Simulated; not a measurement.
# FeNi₃: electron bands by spin

Awaruite (FeNi₃) (space group Pm3̄m, No. 221); a = 3.545 Å. An r²SCAN calculation by the program (a plane-wave cutoff of 500 eV and 10 × 10 × 10 k-points). The cell of 4 atoms carries a moment of 5.32 μB. Zero is the Fermi level, the same for both spins.

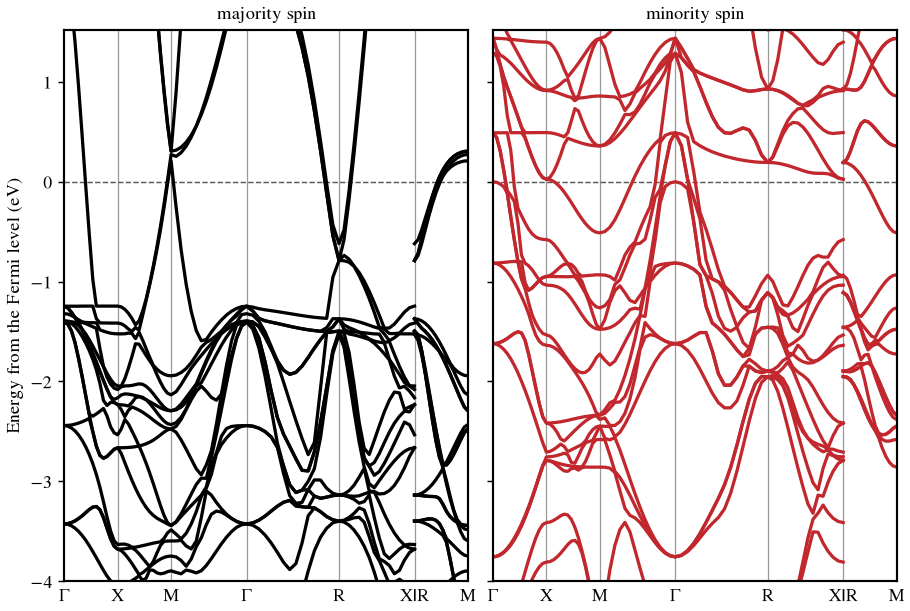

Four majority bands cross the Fermi level. Four minority bands cross the Fermi level. The bands are those of this one magnetic state; whether another order of the moments lies lower isn't tested here.

Run time: 90 s on 2 threads of Arm Neoverse V1, shared host (SCF, bands and DOS, r2SCAN, spin-polarised, FeNi3, 4 atoms, k-mesh 10×10×10, cutoff 500 eV, dense mesh 18×18×18).
